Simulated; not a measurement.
# RbBr: thermal expansion from first principles

RbBr, cubic, space group Fm3̄m (No. 225), with a = 6.668 Å. Computed with LDA phonons in the quasi-harmonic approximation.

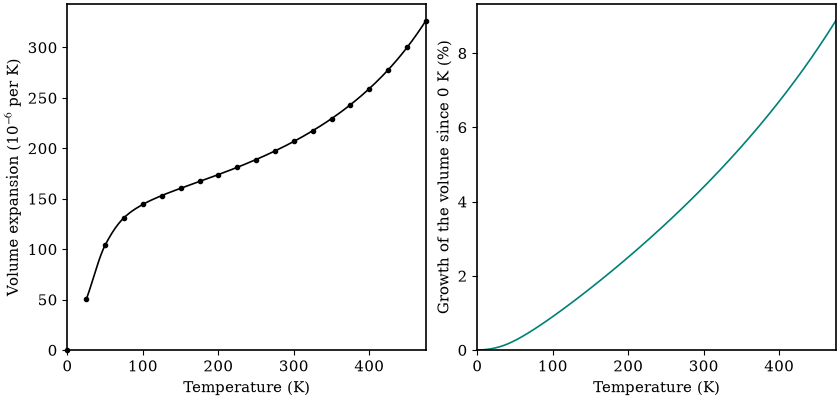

At 300 K the volume grows by 206.8 × 10⁻⁶ per kelvin, which is 68.9 × 10⁻⁶ for a length. From 0 to 475 K the volume grows by 8.87 % in all. The quasi-harmonic approximation behind this lets the phonons depend on the volume and on nothing else, which fails near melting.

Measured cost of this study's runs, whether or not they are used above (unnamed code, LDA, RbBr, 2 atoms), all on 4 threads of Intel Xeon Platinum 8488C (Sapphire Rapids), shared host:

| run | k-mesh | cutoff | q-mesh | wall time |
| --- | --- | --- | --- | --- |
| SCF | 4×4×4 | 420 eV | – | 0.3 s |
| cell relaxation | 6×6×6 | 420 eV | – | 1.5 s |
| cell relaxation | 8×8×8 | 420 eV | – | 1.1 s |
| DFPT phonons and thermal expansion | 8×8×8 | 487.2 eV | 1×1×1 | 39 s |
